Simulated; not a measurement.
Single-point calculation, with input and output: Si

System: Si (P6₃/mmc, 4 atoms in the cell).
Method: DFT PBE, scalar-relativistic, plane waves, PAW, PAW set soft_1, no spin polarisation.

The structure derives from a Materials Project entry. Figures and captions count atoms from 1; the log counts them from 0 in places.

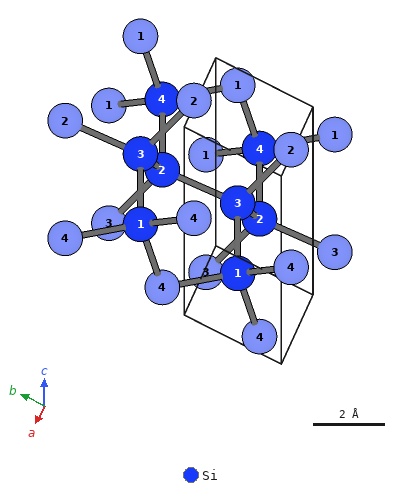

The input geometry (ball-and-stick view of the cell of the calculation, repeated 1 × 2 × 1, seen at an oblique angle; neighbours outside the cell are drawn fainter; atoms are numbered from 1 in the order of the input). An atom can appear more than once, as a periodic image.

Summary

| quantity | value |
| --- | --- |
| outcome | converged |
| space group (tolerance 0.01 Å) | P6₃/mmc (194) |
| electrons treated | 16 |
| free energy | −2543.1718 eV |
| Fermi energy | 6.627 eV |
| gap on the k-point mesh | 0.42 eV |
| pressure | 1.47 GPa |
| largest force (length of the vector) | 0.014 eV/Å |
| hardware | 2 threads of Arm Neoverse N1, 98 GiB of memory available, shared host |
| wall time | 1.4 s (CPU time 2.4 s) |
| peak memory | 0.29 GiB |

The input
```yaml
crystal:
  lattice:
    - [3.8313174605, 0.0, 0.0]
    - [-1.9156587303, 3.3180182508, 0.0]
    - [0.0, 0.0, 6.3326220002]
  atoms:
    - { symbol: Si, position: [0.33333333, 0.66666667, 0.0630095] }
    - { symbol: Si, position: [0.66666667, 0.33333333, 0.5630095] }
    - { symbol: Si, position: [0.33333333, 0.66666667, 0.4369905] }
    - { symbol: Si, position: [0.66666667, 0.33333333, 0.9369905] }
basis:
  ecutwfc: 420
kpoints:
  mp_grid: { grid: [6, 6, 4] }
hamiltonian:
  xc: pbe
  pseudopotentials: { kind: paw, paw: { folder: soft_1 } }
scf:
  occupations: { method: gaussian, width: 0.1 }
output:
  forces: true
  stress: true
  eigenvalues: true
```

Launch command:
```bash
dft run input.yaml --threads 2 --pin off --max-ram 4096MiB --backend cpu --events-out ev --progress --plain --runs-dir out
```

What the program printed
```
Engine: dft, aarch64-unknown-linux-gnu
Pseudopotentials: kind: paw
Pseudopotential: Si, paw, valence charge 4, recommended cutoff 420 eV (normal), [file]
Functional definition: PBE
  parameter kappa = 0.804
  parameter beta = 0.06672455060314922
  exchange = pbe_x(kappa = kappa, mu = beta*pi^2/3)
  correlation = pbe_c(beta = beta)
Crystal: 4 atoms, lattice volume = 80.503 Å³
Basis set: ecut = 420 eV, 1581 PW (Γ), exchange–correlation on 54×54×90 points (8 copies of the dense FFT grid, shifted against one another)
Bands: 12, of which v1, the nominal top of the filled ones, is band 8 counted from 1 (7 counted from 0)
Symmetry: 24 space group operations
Space group: P63/mmc (ITA 194), of the structure as read, at distance tolerance 4.3e-5 Å
k-points: 21 of 144
Non-local potential: Si, projectors of the file, l = 0: 2, l = 1: 2, l = 2: 1
PAW form: soft (Blöchl's): semilocal exchange-correlation on the pseudo side does not see the compensation charge
PAW one-centre angular grid: Si, 110 points (default); XC on 64 Gauss nodes
Initial density: superposition of atomic densities (chi_scale 0.1, normalization cell)
Initial wavefunctions: pseudopotential atomic-orbital guess
Functional: x = pbe(κ = 0.804, μ = 0.2195149727645171), c = pbe(β = 0.06672455060314922)
SCF iter   1: F=—  HF=-2543.533221 eV  |F-HF|=—  |Δ(HF+E_count)|=         —  Δρ=4.61e-2  dr2=1.57e0  ethr=3.10e-3  ⟨swp⟩=6.8  Hψ=1931  notcnv=0
preconditioner: auto → none  [insulator: Δε(μ)=0.741 eV  Ē_g=8.016 eV  σ=0.100 eV  W_gap=1.00  n_scr=10 (ndim 8)  ℏωp=16.6 eV  f_vac=0.000  D(μ)=0.00/eV (n_scr^D=0)  ε∞_Penn≈5.3]
SCF iter   2: F=—  HF=-2543.216994 eV  |F-HF|=—  |Δ(HF+E_count)|=   3.16e-1  Δρ=2.04e-2  dr2=2.65e-1  ethr=3.10e-3  ⟨swp⟩=3.0  Hψ=665  notcnv=0
SCF iter   3: F=—  HF=-2543.171127 eV  |F-HF|=—  |Δ(HF+E_count)|=   4.59e-2  Δρ=1.56e-3  dr2=1.26e-3  ethr=1.66e-3  ⟨swp⟩=2.1  Hψ=313  notcnv=0
SCF iter   4: F=—  HF=-2543.171788 eV  |F-HF|=—  |Δ(HF+E_count)|=   6.61e-4  Δρ=2.36e-4  dr2=2.72e-5  ethr=7.88e-6  ⟨swp⟩=2.1  Hψ=410  notcnv=0
SCF iter   5: F=—  HF=-2543.171768 eV  |F-HF|=—  |Δ(HF+E_count)|=   1.96e-5  Δρ=2.96e-5  dr2=9.33e-7  ethr=1.70e-7  ⟨swp⟩=2.3  Hψ=407  notcnv=0
SCF iter   6: F=-2543.171769 eV  HF=-2543.171769 eV  |F-HF|=1.45e-8  |Δ(HF+E_count)|=   6.02e-7  Δρ=9.58e-6  dr2=6.99e-8  ethr=6.25e-10  ⟨swp⟩=7.3  Hψ=1549  notcnv=0
SCF 1 converged in 6 iterations: F = -2543.171769 eV  dr2 = 6.99e-8
  greatest PAW one-centre occupation: 0.623 electrons in one spin orbital (limit 2), on the Si atom at site 3 (counted from 0), in its partial waves of l = 0
```

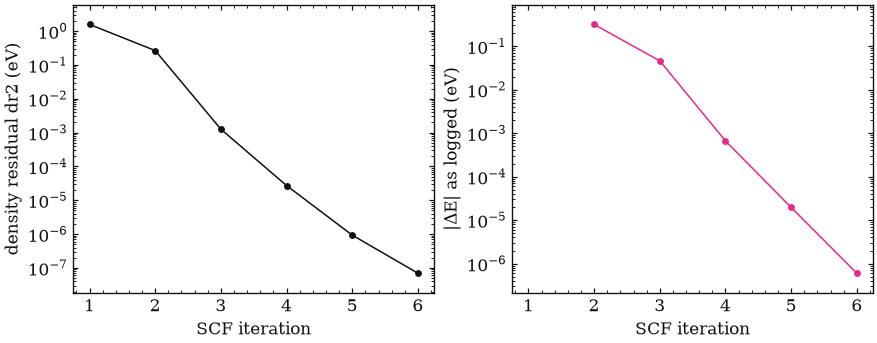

Convergence of the self-consistent field: density residual dr2 and size of the energy change against the SCF iteration. The residual falls at every step.

```
SCF converged after 6 iterations
Free energy (F): -2543.171769 eV
Harris-Foulkes:  -2543.171769 eV  (|F-HF|=1.45e-8)
Internal energy: -2543.171744 eV  (E = F + TS)
E sigma→0 (E₀):  -2543.171756 eV
Entropy (-TS):   -0.000025 eV (-0.006 meV/atom)
Fermi energy:    6.627430 eV
--- Per-component energies (eV) ---
  E_band       = 17.919687
  E_kinetic    = 162.429923
  E_local      = -99.731213  (includes V_loc(G=0)·N_el)
  E_nonlocal   = 91.070246
  E_hartree    = 30.612625
  E_xc         = -225.548645
  E_vxc        = -190.635591  (∫ρ·V_xc dr)
  E_paw        = -2046.348077  (= ΣΔE_a)
  E_vpaw       = -6.436822  (= ΣTr[D̂ρ^β])
  E_aug_tail   = 0.000152  (compensation charges beyond the density's cutoff)
  E_ewald      = -455.656753
  E_smearing   = -0.000025  (= −TS)
  E_closure    = -0.000000  (closes the sum)
  Σ components = -2543.171769   (vs F -2543.171769, Δ=0.00e0)
--- Forces (eV/Å), atoms counted from 1 ---
  atom   1  Si     0.00000000     0.00000000    -0.01400573
  atom   2  Si    -0.00000000    -0.00000000    -0.01400573
  atom   3  Si     0.00000000     0.00000000     0.01400573
  atom   4  Si    -0.00000000    -0.00000000     0.01400573
  max |Σ_I F_I| component: 5.09e-17 eV/Å
--- Stress (GPa, compression-positive) ---
        1.539733       0.000000       0.000000
        0.000000       1.539733       0.000000
        0.000000       0.000000       1.338455
  P = ⅓ Tr σ = 1.4726 GPa (14.726 kbar)
--- Band table (eV; the first three rows and the last of 21) ---
  k-point 0: bands = ["-5.7729", "-3.4896", "-0.7947", "4.9043", "4.9043", "6.0723", "6.4236", "6.4236", "7.4513", "8.4228", "8.4228", "8.7626"]
  k-point 1: bands = ["-5.5717", "-4.1085", "0.2032", "4.4833", "5.0599", "5.0599", "6.0837", "6.0837", "7.6539", "8.7357", "8.7357", "8.9644"]
  k-point 2: bands = ["-4.9852", "-4.9852", "2.1890", "2.1890", "5.4965", "5.4965", "5.4965", "5.4965", "8.2279", "8.2279", "9.4007", "9.4007"]
  k-point 20: bands = ["-2.3329", "-2.3329", "-0.9958", "-0.9958", "1.9453", "1.9453", "4.4283", "4.4283", "7.9845", "7.9845", "10.0356", "10.0356"]
```
